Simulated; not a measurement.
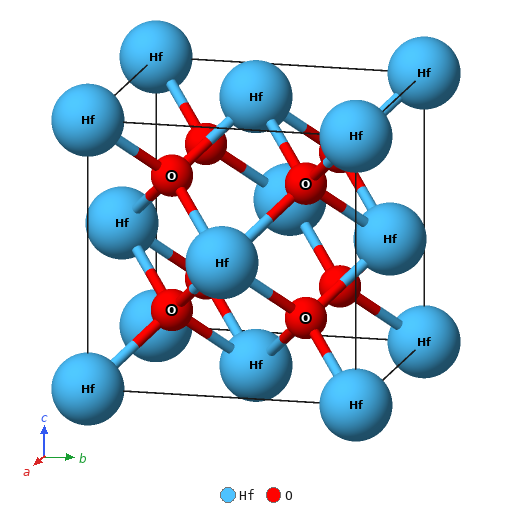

System: HfO₂, space group Fm-3m (No. 225). The picture shows the conventional cell.

Structure:
```yaml
crystal:
  lattice:
    - [0.00000, 2.55750, 2.55750]
    - [2.55750, 0.00000, 2.55750]
    - [2.55750, 2.55750, 0.00000]
  atoms:
    - { symbol: Hf, position: [0.00000, 0.00000, 0.00000] }
    - { symbol: O, position: [0.25000, 0.25000, 0.25000] }
    - { symbol: O, position: [0.75000, 0.75000, 0.75000] }
```

One of the inputs:
```
crystal:
  lattice:
    - [0.0, 2.5659967402, 2.5659967402]
    - [2.5659967402, 0.0, 2.5659967402]
    - [2.5659967402, 2.5659967402, 0.0]
  atoms:
    - { symbol: Hf, position: [0.0, 0.0, 0.0] }
    - { symbol: O, position: [0.25, 0.25, 0.25] }
    - { symbol: O, position: [0.75, 0.75, 0.75] }
kpoints:
  mp_grid: { grid: [8, 8, 8] }
scf:
  occupations: { method: fermi_dirac, width: 0.01 }
hamiltonian:
  xc: lda
  pseudopotentials: { kind: paw }
output:
  forces: true
  stress: true
  eigenvalues: true
  efg: { contact_densities: true }
```

Launched with:
```bash
dft run input.yaml --threads 1 --pin off --max-ram 4096MiB --backend cpu --events-out ev --progress --plain --runs-dir out
```

Method: periodic Kohn-Sham DFT of a crystal at fixed atoms, scaled to the stated factor times the given cell; pressure positive in compression. Level: LDA.

- method: frozen-core PAW
- relativity: scalar
- k mesh: 8×8×8
- occupations: Fermi–Dirac
- smearing width: 0.01 eV
- wave cutoff: 420 eV
- PAW set: soft_2

V(given) is 11.15 Å³/atom.

Predict the pressure against V/V(given). The V/V(given) takes the values 0.94, 0.98, 1.01, 1.04.

The pressure falls from −1.6 GPa at V/V(given) 0.94 to −24.1 GPa at 1.04.

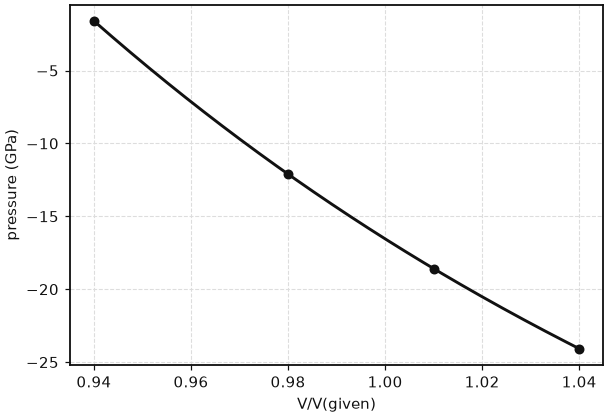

Note: PAW files made with PBE; no spin-orbit coupling on heavy atoms; the volumes run don't bracket the minimum of the energy, so any equilibrium value is extrapolated.

Run times: 4 timed runs behind this (inputs of 3 atoms) needed 1.9 s of wall time each, on one thread of Intel Xeon 6975P-C (Granite Rapids). The hosts were shared, and the program was a development build.
